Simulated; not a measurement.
# Atomic motion in the optical modes of Hg₂I₂

Hg₂I₂, tetragonal, space group I4/mmm (No. 139). Drawn is one of the zone-centre modes. The arrows give direction and relative size of each atom's displacement. Modes computed with PBEsol+D3(BJ) by linear response (a plane-wave cutoff of 420 eV and 10 × 10 × 10 k-points), at the computed lattice constants.

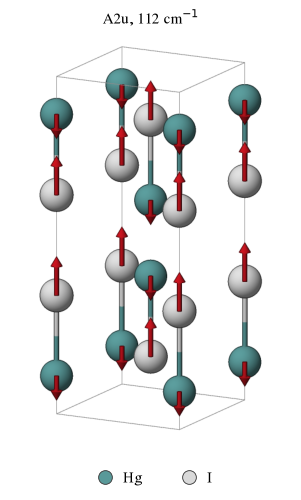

The A2u mode at 112 cm⁻¹: I has 61 % of the kinetic energy.

The run (DFPT phonons, PBEsol+D3(BJ), HgI, 4 atoms, k-mesh 10×10×10, cutoff 420 eV) took 2.2 min on 4 threads of Arm Neoverse V2, shared host.
